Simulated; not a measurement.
# SiO2 (P3_121): Li_Si, q = +1

Aim: the structure, spin and electronic states of Li_Si in SiO2 (P3_121) with charge +1. The model is a cell of 72 host atoms with 1 Si taken out and 1 Li put in.

Calculated with an electronic-structure code; plane-wave PAW DFT, r2SCAN; relaxation and single points of a defect supercell at fixed charge in a uniform background.

### Step 1. Starting point

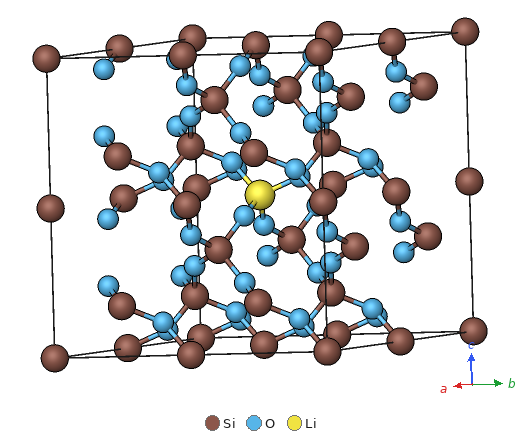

The starting structure, seen slightly off an axis (silicon brown, oxygen blue, lithium yellow). Bonds to atoms that aren't drawn are left out. Some periodic images of atoms are drawn too.

The cell holds 72 atoms: 23 Si, 48 O and 1 Li. Its edges and angles: a = 9.842 Å, b = 9.842 Å, c = 10.833 Å, α = 90.0°, β = 90.0°, γ = 120.0°. It derives from SiO2 (space group P3_121). Nearest the centre at fractional (0.266, 0.266, 0.500): Li10 at 0.00 Å, O9 at 1.61 Å, O14 at 1.61 Å, O16 at 1.62 Å, O4 at 1.62 Å, Si30 at 3.06 Å, Si38 at 3.06 Å, Si12 at 3.06 Å. The cell carries charge +1.

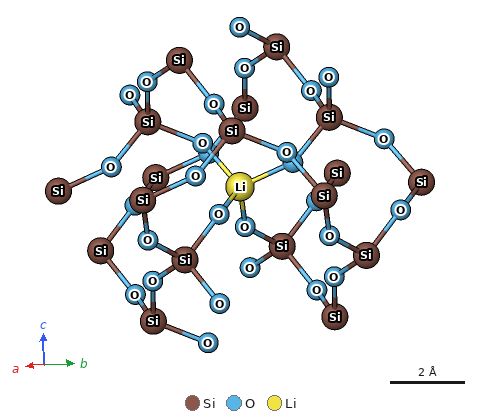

The atoms within 5 Å of the centre.

The host's dielectric constants go in as inputs: (2.49, 2.49, 2.52) for the electrons alone, (4.64, 4.64, 4.86) with the ions, computed on the host (DFPT, PBEsol, on the r2SCAN cell), and a cell off the functional's own equilibrium shifts the ionic part.

The cell's shortest repeat is 9.8 Å.

### Step 2. Relaxing the atoms, r2SCAN

Random displacements of about 0.05 Å break the site symmetry at the start, so that the relaxation can reach a distorted minimum if there is one. Forces are taken at one point at (¼, ¼, ¼). The cell holds 1 electron fewer than the neutral one, with a uniform background that keeps it neutral on the whole.

File qp1.relax/input.yaml:

```yaml
crystal:
  lattice:
    - [9.84220413, 0.0, 0.0]
    - [-4.92110207, 8.52359881, 0.0]
    - [0.0, 0.0, 10.83306953]
  atoms:
    - { symbol: Si, position: [0.26551436, 0.26551436, 0.0] }
    - { symbol: Si, position: [0.0, 0.23448564, 0.33333333] }
    - { symbol: Si, position: [0.23448564, 0.0, 0.16666667] }
    - { symbol: O, position: [0.13451903, 0.2066065, 0.39229212] }
    - { symbol: O, position: [0.2933935, 0.42791253, 0.05895878] }
    - { symbol: O, position: [0.07208747, 0.36548097, 0.22562545] }
    - { symbol: O, position: [0.2066065, 0.13451903, 0.10770788] }
    - { symbol: O, position: [0.36548097, 0.07208747, 0.27437455] }
    - { symbol: O, position: [0.42791253, 0.2933935, 0.44104122] }
    - { symbol: Li, position: [0.26551436, 0.26551436, 0.5] }
    - { symbol: Si, position: [0.0, 0.23448564, 0.83333333] }
    - { symbol: Si, position: [0.23448564, 0.0, 0.66666667] }
    - { symbol: O, position: [0.13451903, 0.2066065, 0.89229212] }
    - { symbol: O, position: [0.2933935, 0.42791253, 0.55895878] }
    - { symbol: O, position: [0.07208747, 0.36548097, 0.72562545] }
    - { symbol: O, position: [0.2066065, 0.13451903, 0.60770788] }
    - { symbol: O, position: [0.36548097, 0.07208747, 0.77437455] }
    - { symbol: O, position: [0.42791253, 0.2933935, 0.94104122] }
    - { symbol: Si, position: [0.26551436, 0.76551436, 0.0] }
    - { symbol: Si, position: [0.0, 0.73448564, 0.33333333] }
    - { symbol: Si, position: [0.23448564, 0.5, 0.16666667] }
    - { symbol: O, position: [0.13451903, 0.7066065, 0.39229212] }
    - { symbol: O, position: [0.2933935, 0.92791253, 0.05895878] }
    - { symbol: O, position: [0.07208747, 0.86548097, 0.22562545] }
    - { symbol: O, position: [0.2066065, 0.63451903, 0.10770788] }
    - { symbol: O, position: [0.36548097, 0.57208747, 0.27437455] }
    - { symbol: O, position: [0.42791253, 0.7933935, 0.44104122] }
    - { symbol: Si, position: [0.26551436, 0.76551436, 0.5] }
    - { symbol: Si, position: [0.0, 0.73448564, 0.83333333] }
    - { symbol: Si, position: [0.23448564, 0.5, 0.66666667] }
    - { symbol: O, position: [0.13451903, 0.7066065, 0.89229212] }
    - { symbol: O, position: [0.2933935, 0.92791253, 0.55895878] }
    - { symbol: O, position: [0.07208747, 0.86548097, 0.72562545] }
    - { symbol: O, position: [0.2066065, 0.63451903, 0.60770788] }
    - { symbol: O, position: [0.36548097, 0.57208747, 0.77437455] }
    - { symbol: O, position: [0.42791253, 0.7933935, 0.94104122] }
    - { symbol: Si, position: [0.76551436, 0.26551436, 0.0] }
    - { symbol: Si, position: [0.5, 0.23448564, 0.33333333] }
    - { symbol: Si, position: [0.73448564, 0.0, 0.16666667] }
    - { symbol: O, position: [0.63451903, 0.2066065, 0.39229212] }
    - { symbol: O, position: [0.7933935, 0.42791253, 0.05895878] }
    - { symbol: O, position: [0.57208747, 0.36548097, 0.22562545] }
    - { symbol: O, position: [0.7066065, 0.13451903, 0.10770788] }
    - { symbol: O, position: [0.86548097, 0.07208747, 0.27437455] }
    - { symbol: O, position: [0.92791253, 0.2933935, 0.44104122] }
    - { symbol: Si, position: [0.76551436, 0.26551436, 0.5] }
    - { symbol: Si, position: [0.5, 0.23448564, 0.83333333] }
    - { symbol: Si, position: [0.73448564, 0.0, 0.66666667] }
    - { symbol: O, position: [0.63451903, 0.2066065, 0.89229212] }
    - { symbol: O, position: [0.7933935, 0.42791253, 0.55895878] }
    - { symbol: O, position: [0.57208747, 0.36548097, 0.72562545] }
    - { symbol: O, position: [0.7066065, 0.13451903, 0.60770788] }
    - { symbol: O, position: [0.86548097, 0.07208747, 0.77437455] }
    - { symbol: O, position: [0.92791253, 0.2933935, 0.94104122] }
    - { symbol: Si, position: [0.76551436, 0.76551436, 0.0] }
    - { symbol: Si, position: [0.5, 0.73448564, 0.33333333] }
    - { symbol: Si, position: [0.73448564, 0.5, 0.16666667] }
    - { symbol: O, position: [0.63451903, 0.7066065, 0.39229212] }
    - { symbol: O, position: [0.7933935, 0.92791253, 0.05895878] }
    - { symbol: O, position: [0.57208747, 0.86548097, 0.22562545] }
    - { symbol: O, position: [0.7066065, 0.63451903, 0.10770788] }
    - { symbol: O, position: [0.86548097, 0.57208747, 0.27437455] }
    - { symbol: O, position: [0.92791253, 0.7933935, 0.44104122] }
    - { symbol: Si, position: [0.76551436, 0.76551436, 0.5] }
    - { symbol: Si, position: [0.5, 0.73448564, 0.83333333] }
    - { symbol: Si, position: [0.73448564, 0.5, 0.66666667] }
    - { symbol: O, position: [0.63451903, 0.7066065, 0.89229212] }
    - { symbol: O, position: [0.7933935, 0.92791253, 0.55895878] }
    - { symbol: O, position: [0.57208747, 0.86548097, 0.72562545] }
    - { symbol: O, position: [0.7066065, 0.63451903, 0.60770788] }
    - { symbol: O, position: [0.86548097, 0.57208747, 0.77437455] }
    - { symbol: O, position: [0.92791253, 0.7933935, 0.94104122] }
  host:
    repeats: [2, 2, 2]
    atoms:
      - { symbol: Si, position: [0.53102872, 0.53102872, 0.0] }
      - { symbol: Si, position: [0.0, 0.46897128, 0.66666667] }
      # ... 7 more atoms of the perfect host
total_charge: 1
basis:
  ecutwfc: 500
  xc_grid: 2
hamiltonian:
  xc: r2scan
  pseudopotentials: { kind: paw, paw: { folder: soft_1 } }
kpoints:
  mp_grid: { grid: [1, 1, 1], shift: [0.25, 0.25, 0.25] }
scf:
  occupations: { method: fixed }
  max_iter: 100
output:
  forces: true
  charged_corrections:
    epsilon: [2.49, 2.49, 2.52]
    static_epsilon: [4.64, 4.64, 4.86]
    defect_position: [0.265514, 0.265514, 0.5]
relax:
  f_tol: 0.02
  max_steps: 80
  random_displacement: { amplitude: 0.05, seed: 3981 }
checkpoint:
  write: "../qp1.relax.run"
  compress: false
  write_wavefunctions: true
  write_every: 100000
```

Launch:

```sh
> dft run input.yaml --threads 4 --pin off --max-ram 15073MiB --backend cpu --events-out ev --progress --plain --runs-dir out
```

Numbers of over 12 decimals in the logs are rounded to 6 here.

What it wrote:

```text
[... repeated set-up lines and file paths are left out, and long positions are rounded to six places ...]
Engine: dft, aarch64-unknown-linux-gnu
Pseudopotentials: kind: paw
Pseudopotential: Si, paw, valence charge 4, recommended cutoff 500 eV (meta_gga), soft_1/Si.paw
Pseudopotential: O, paw, valence charge 6, recommended cutoff 500 eV (meta_gga), soft_1/O.paw
Pseudopotential: Li, paw, valence charge 3, recommended cutoff 500 eV (meta_gga), soft_1/Li.paw
Functional definition: r2SCAN
  parameter k0 = 0.174
  parameter k1 = 0.065
  parameter a1 = 4.9479
  exchange = r2scan_x(k0 = k0, k1 = k1, a1 = a1)
  correlation = r2scan_c
Crystal: 72 atoms, lattice volume = 908.797 Å³
Basis set: ecut = 500 eV, 23025 PW (Γ), exchange–correlation on 144×144×160 points (8 copies of the dense FFT grid, shifted against one another)
Bands: 263, of which v1, the nominal top of the filled ones, is band 191 counted from 1 (190 counted from 0)
Symmetry: 1 space group operations
k-points: 1
Non-local potential: Si, projectors of the file, l = 0: 2, l = 1: 2, l = 2: 1
Non-local potential: O, projectors of the file, l = 0: 2, l = 1: 2, l = 2: 1
Non-local potential: Li, projectors of the file, l = 0: 3, l = 1: 2, l = 2: 1
PAW form: soft (Blöchl's): semilocal exchange-correlation on the pseudo side does not see the compensation charge
PAW frozen core: Si, regenerated for the run's functional (the file was generated under x = pbe(κ = 0.804, μ = 0.219515), c = pbe(β = 0.066725))
PAW frozen core: O, regenerated for the run's functional (the file was generated under x = pbe(κ = 0.804, μ = 0.219515), c = pbe(β = 0.066725))
PAW one-centre angular grid: Si, 302 points (default); XC on 160 Gauss nodes
PAW one-centre angular grid: O, 302 points (default); XC on 160 Gauss nodes
PAW one-centre angular grid: Li, 302 points (default); XC on 295 of its mesh's 2161 points in the sphere
Initial density: superposition of atomic densities (chi_scale 0.1, normalization cell, long waves kept (reshape's long-wave potential 0.06 eV rms))
Initial wavefunctions: pseudopotential atomic-orbital guess
Functional: x = r2scan, c = r2scan; τ floored in thin density (d = 2e-4 eV/Å³)
SCF iter   1: F=—  HF=-42306.066776 eV  |F-HF|=—  |Δ(HF+E_count)|=         —  Δρ=1.36e-1  dr2=1.56e2  dr2_τ=1.64e1  ethr=3.10e-3  ⟨swp⟩=5.0  Hψ=849  notcnv=0  defer=70
preconditioner: auto → Resta (q_TF=auto, 2.361 Å⁻¹)  ε∞=2.6  [insulator: Δε(μ)=0.115 eV  Ē_g=19.073 eV  n_scr=212 (ndim 8)  ℏωp=24.0 eV  f_vac=0.004  ε∞_Penn≈2.6]
SCF iter   2: F=—  HF=-42278.924826 eV  |F-HF|=—  |Δ(HF+E_count)|=    2.71e1  Δρ=7.52e-2  dr2=5.44e1  dr2_τ=5.96e0  ethr=3.10e-3  ⟨swp⟩=4.0  Hψ=614  notcnv=0  defer=70
SCF iter   3: F=—  HF=-42281.182602 eV  |F-HF|=—  |Δ(HF+E_count)|=    2.26e0  Δρ=7.06e-2  dr2=5.32e1  dr2_τ=4.61e0  ethr=3.10e-3  ⟨swp⟩=4.0  Hψ=562  notcnv=0  defer=70
SCF iter   4: F=—  HF=-42277.931895 eV  |F-HF|=—  |Δ(HF+E_count)|=    3.25e0  Δρ=4.89e-2  dr2=4.33e1  dr2_τ=1.30e0  ethr=3.10e-3  ⟨swp⟩=2.0  Hψ=389  notcnv=0  defer=70
SCF iter   5: F=—  HF=-42275.638543 eV  |F-HF|=—  |Δ(HF+E_count)|=    2.29e0  Δρ=5.34e-2  dr2=4.06e1  dr2_τ=1.73e0  ethr=3.10e-3  ⟨swp⟩=2.0  Hψ=371  notcnv=0  defer=70
SCF iter   6: F=—  HF=-42275.934887 eV  |F-HF|=—  |Δ(HF+E_count)|=   2.96e-1  Δρ=3.65e-2  dr2=1.56e1  dr2_τ=1.04e0  ethr=3.10e-3  ⟨swp⟩=2.0  Hψ=416  notcnv=0  defer=70
SCF iter   7: F=—  HF=-42278.103449 eV  |F-HF|=—  |Δ(HF+E_count)|=    2.17e0  Δρ=6.81e-2  dr2=7.26e1  dr2_τ=2.85e0  ethr=3.10e-3  ⟨swp⟩=3.0  Hψ=343  notcnv=0  defer=70  recentre
SCF iter   8: F=—  HF=-42275.262807 eV  |F-HF|=—  |Δ(HF+E_count)|=    2.84e0  Δρ=5.05e-2  dr2=3.98e1  dr2_τ=1.18e0  ethr=3.10e-3  ⟨swp⟩=2.0  Hψ=275  notcnv=0  defer=69
SCF iter   9: F=—  HF=-42276.047921 eV  |F-HF|=—  |Δ(HF+E_count)|=   7.85e-1  Δρ=4.10e-2  dr2=2.52e1  dr2_τ=9.51e-1  ethr=3.10e-3  ⟨swp⟩=2.0  Hψ=200  notcnv=0  defer=69
SCF iter  10: F=—  HF=-42274.469195 eV  |F-HF|=—  |Δ(HF+E_count)|=    1.58e0  Δρ=2.28e-2  dr2=7.12e0  dr2_τ=3.32e-1  ethr=3.10e-3  ⟨swp⟩=2.0  Hψ=273  notcnv=0  defer=66
SCF iter  11: F=—  HF=-42274.407211 eV  |F-HF|=—  |Δ(HF+E_count)|=   6.20e-2  Δρ=2.99e-2  dr2=1.36e1  dr2_τ=3.47e-1  ethr=1.86e-3  ⟨swp⟩=2.0  Hψ=198  notcnv=0  defer=66
SCF iter  12: F=—  HF=-42274.424139 eV  |F-HF|=—  |Δ(HF+E_count)|=   1.69e-2  Δρ=2.06e-2  dr2=6.76e0  dr2_τ=2.48e-1  ethr=1.86e-3  ⟨swp⟩=2.0  Hψ=198  notcnv=0  defer=66
SCF iter  13: F=—  HF=-42274.272018 eV  |F-HF|=—  |Δ(HF+E_count)|=   1.52e-1  Δρ=1.89e-2  dr2=5.04e0  dr2_τ=1.10e-1  ethr=1.77e-3  ⟨swp⟩=1.0  Hψ=271  notcnv=0  defer=66
SCF iter  14: F=—  HF=-42274.173152 eV  |F-HF|=—  |Δ(HF+E_count)|=   9.89e-2  Δρ=1.72e-2  dr2=5.33e0  dr2_τ=1.39e-1  ethr=1.32e-3  ⟨swp⟩=1.0  Hψ=198  notcnv=0  defer=66
SCF iter  15: F=—  HF=-42274.196575 eV  |F-HF|=—  |Δ(HF+E_count)|=   2.34e-2  Δρ=1.94e-2  dr2=5.40e0  dr2_τ=1.90e-1  ethr=1.32e-3  ⟨swp⟩=2.0  Hψ=200  notcnv=0  defer=66
SCF iter  16: F=—  HF=-42274.149824 eV  |F-HF|=—  |Δ(HF+E_count)|=   4.68e-2  Δρ=1.08e-2  dr2=1.65e0  dr2_τ=5.79e-2  ethr=1.32e-3  ⟨swp⟩=1.0  Hψ=198  notcnv=0  defer=65
SCF iter  17: F=—  HF=-42274.118517 eV  |F-HF|=—  |Δ(HF+E_count)|=   3.13e-2  Δρ=5.03e-3  dr2=3.05e-1  dr2_τ=5.79e-3  ethr=4.31e-4  ⟨swp⟩=1.0  Hψ=198  notcnv=0  defer=65
[...]
relax step   8: F+E_penalty+E_count = -42277.80712052 eV  Δ(F+E_penalty+E_count) = +1.937e-3 eV  max|allowed force component| = 1.422e-1 eV/Å  Δτ_max = 0.0417 Å  (22 SCF iters, dr2 threshold 9.24e-7 eV, rejected (line search))
relax step   9: F+E_penalty+E_count = -42277.81183771 eV  Δ(F+E_penalty+E_count) = -2.780e-3 eV  max|allowed force component| = 3.274e-2 eV/Å  Δτ_max = 0.0208 Å  (22 SCF iters, accepted)
relax step  10: F+E_penalty+E_count = -42277.81311444 eV  Δ(F+E_penalty+E_count) = -1.277e-3 eV  max|allowed force component| = 2.409e-2 eV/Å  Δτ_max = 0.0223 Å  (19 SCF iters, accepted)
[...]
relax step  11: F+E_penalty+E_count = -42277.81345296 eV  Δ(F+E_penalty+E_count) = -3.385e-4 eV  max|allowed force component| = 1.458e-2 eV/Å  Δτ_max = 0.0095 Å  (17 SCF iters, accepted)
NSCF: frozen V_eff on 1 k-points
the band table was solved once a step of the walk had ended and its energy, with any forces and stress, was formed, with the checks that follow a solve (1414 applications of the Hamiltonian). They found nothing against the state; [...]
iter 1 solved again at ethr=7.09e-12 eV; its pass at ethr=3.10e-3 eV (dr2=2.71e-8 eV) is discarded
SCF iter   1: F=—  HF=-42277.813453 eV  |F-HF|=—  |Δ(HF+E_count)|=         —  Δρ=2.11e-6  dr2=2.65e-8  dr2_τ=4.27e-9  ethr=7.09e-12  ⟨swp⟩=1.0  Hψ=732  notcnv=0
SCF iter   2: F=—  HF=-42277.813453 eV  |F-HF|=—  |Δ(HF+E_count)|=   8.81e-8  Δρ=3.33e-5  dr2=1.58e-5  dr2_τ=4.98e-7  ethr=6.93e-12  ⟨swp⟩=3.0  Hψ=604  notcnv=0  recentre
SCF iter   3: F=—  HF=-42277.813453 eV  |F-HF|=—  |Δ(HF+E_count)|=   6.16e-8  Δρ=1.65e-5  dr2=4.02e-6  dr2_τ=1.30e-7  ethr=6.93e-12  ⟨swp⟩=2.0  Hψ=343  notcnv=0
SCF iter   4: F=—  HF=-42277.813453 eV  |F-HF|=—  |Δ(HF+E_count)|=   3.67e-9  Δρ=7.41e-6  dr2=8.39e-7  dr2_τ=4.09e-8  ethr=6.93e-12  ⟨swp⟩=2.0  Hψ=343  notcnv=0
SCF iter   5: F=-42277.813453 eV  HF=-42277.813453 eV  |F-HF|=2.30e-8  |Δ(HF+E_count)|=   1.02e-8  Δρ=1.45e-6  dr2=2.87e-8  dr2_τ=2.51e-9  ethr=6.93e-12  ⟨swp⟩=1.0  Hψ=610  notcnv=0
SCF 12 converged in 5 iterations: F = -42277.813453 eV  dr2 = 2.87e-8
NSCF: frozen V_eff on 1 k-points
the band table was solved once a step of the walk had ended and its energy, with any forces and stress, was formed, with the checks that follow a solve (926 applications of the Hamiltonian). They found nothing against the state; [...]
SCF converged after 5 iterations
Free energy (F): -42277.813453 eV
Harris-Foulkes:  -42277.813453 eV  (|F-HF|=2.30e-8)
Internal energy: -42277.813453 eV  (E = F + TS)
E sigma→0 (E₀):  -42277.813453 eV
Fermi energy:    1.871319 eV
--- Per-component energies (eV) ---
  E_band       = -2071.299505
  E_kinetic    = 9334.590786
  E_local      = -23394.619150  (includes V_loc(G=0)·N_el)
  E_nonlocal   = 2950.202961
  E_hartree    = 8543.224781
  E_xc         = -4659.378441
  E_vxc        = -6160.228699  (∫ρ·V_xc dr)
  E_paw        = -19900.779133  (= ΣΔE_a)
  E_vpaw       = -2275.533573  (= ΣTr[D̂ρ^β])
  E_aug_tail   = 0.013595  (compensation charges beyond the density's cutoff)
  E_vtau       = 387.824786  (kinetic-family band-sum trace: ∫τ·v_τ [+ j·A + Jᵃ·Aᵃ] dr)
  E_ewald      = -15147.777717
  E_core_change = -3.291135  (= ΣΔE_core)
  E_smearing   = -0.000000  (= −TS)
  E_closure    = -0.000000  (closes the sum)
  E_deformation_potential = 11.753852  (in the stress; not in F)
  Σ components = -42277.813453   (vs F -42277.813453, Δ=0.00e0)
--- Forces (eV/Å), atoms counted from 1 ---
  atom   1  Si     0.00409963    -0.00665348    -0.00031173
  atom   2  Si     0.01440738     0.00802795     0.00389816
  [... 1 atom left out ...]
  atom   4  O     -0.01297932     0.00088935     0.00639023
  [... 4 atoms left out ...]
  atom   9  O      0.00128584     0.00499209     0.01000350
  atom  10  Li     0.00150124     0.00648420    -0.00387189
  [... 1 atom left out ...]
  atom  12  Si    -0.00584621    -0.00212905     0.00809743
  [... 1 atom left out ...]
  atom  14  O     -0.00034649    -0.00090651    -0.00023388
  [... 1 atom left out ...]
  atom  16  O      0.00375905    -0.00731537    -0.00397195
  [... 13 atoms left out ...]
  atom  30  Si     0.00141597    -0.01001684     0.00015796
  [... 1 atom left out ...]
  atom  32  O      0.00795516    -0.00586849    -0.00481186
  [... 5 atoms left out ...]
  atom  38  Si     0.00200637    -0.00109807    -0.00322970
  [... 34 atoms left out ...]
  max |Σ_I F_I| component: 8.30e-4 eV/Å
--- Charged-cell corrections in eV (Makov–Payne, q = +1.000 e, ε = [4.640, 4.640, 4.860]) ---
  F (periodic)     = -42277.813453  (uncorrected; the corrections below are reported, never added to it)
  E_corr1          = +0.447975  (monopole, q²α_M/2ε̄L, of the cell on which ε is isotropic)
  F Makov-Payne    = -42277.365478  (F + E_corr1; no measured alignment; for a localised charge, not one spread in a band: unchecked)
  no potential alignment in this run, which stands beside a crystal: run the host's input off dft write-host-input, and read the two finished runs by dft place-levels (neither reads a slab, a wire or a sheet, whose cell leaves a vacuum)
--- Band table (eV) ---
  k-point 0: bands = ["-39.4863", "-18.4140", "-18.2998", "-18.2469", [... 255 left out ...] "14.6850", "14.7697", "14.8371", "14.8712"]
--- Relaxed structure (11 steps of the walk, 9 accepted, 0 SCFs on fresh bases) ---
  F+E_penalty+E_count = -42277.81345296 eV   max|allowed force component| = 1.458e-2 eV/Å
  atoms:
    - { symbol: Si, position: [0.269315, 0.270222, 0.000229] }
    - { symbol: Si, position: [-0.001851, 0.224425, 0.335454] }
    [... 1 atom left out ...]
    - { symbol: O, position: [0.132914, 0.189024, 0.385488] }
    [... 4 atoms left out ...]
    - { symbol: O, position: [0.465314, 0.303645, 0.441926] }
    - { symbol: Li, position: [0.289476, 0.290860, 0.499925] }
    [... 1 atom left out ...]
    - { symbol: Si, position: [0.224108, -0.000570, 0.665692] }
    [... 1 atom left out ...]
    - { symbol: O, position: [0.299162, 0.465443, 0.557303] }
    [... 1 atom left out ...]
    - { symbol: O, position: [0.189623, 0.134007, 0.613827] }
    [... 13 atoms left out ...]
    - { symbol: Si, position: [0.227718, 0.514222, 0.670742] }
    [... 1 atom left out ...]
    - { symbol: O, position: [0.290045, 0.937376, 0.555336] }
    [... 5 atoms left out ...]
    - { symbol: Si, position: [0.512776, 0.228918, 0.329951] }
    [... 34 atoms left out ...]
```

Run time: 7.1 min. Hardware: 4 threads of Arm Neoverse V1, shared host; peak memory 2.1 GiB.

(Part 1 of 2 ends here.)

[Logs are printed without paths, hosts, clocks, repeated set-up lines and the standing remarks that a program may print on its own settings, such as how far it seeks lower states.]

[Hosts, paths, dates, database ids (printed as entryN), source tags and the programs' standing remarks are cut or masked in the printed files.]

[A defect's name tells the site on which it was built; relaxed atoms can leave that site.]

[For some hosts the program warned that the k-mesh of the response run may be too coarse for force constants and the static dielectric constant; such warnings are not shown here.]
